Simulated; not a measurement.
# Pb on the Mg site in MgF₂: how the atoms around it move

Pb on the Mg site in MgF₂, a crystal with space group P4₂/mnm: charge state −1, in a supercell of 72 atoms whose total spin moment was set to 1 μB. The atoms were relaxed with PBEsol.

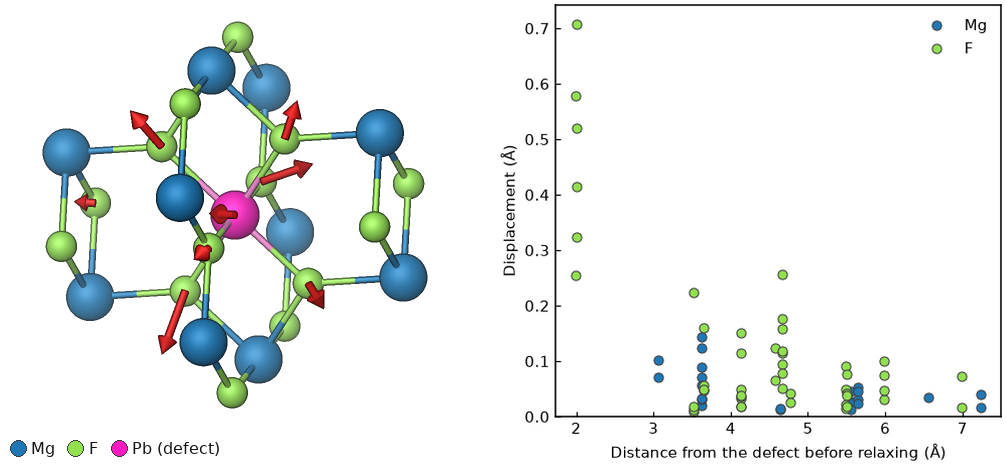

Left: the surroundings of the defect before relaxing, with arrows 2 times as long as the displacements. Right: how far each other atom moves.

The nearest neighbours of the Pb atom are six F. Their distance from it grows from 2.00 to 2.43 Å on average. They don't all do so alike: afterwards they lie between 2.30 and 2.63 Å away. Pb itself leaves the site's centre by 0.38 Å. The largest displacement of another atom is 0.71 Å; beyond 4.6 Å, half the shortest distance between a defect and its periodic image, no atom moves by more than 0.26 Å.

The run (relaxation of atoms, PBEsol, spin-polarised, Mg23PbF48, 72 atoms, charge -1, k-mesh 1×1×1, cutoff 420 eV) took 8.9 min on 4 threads of Arm Neoverse V1, shared host.
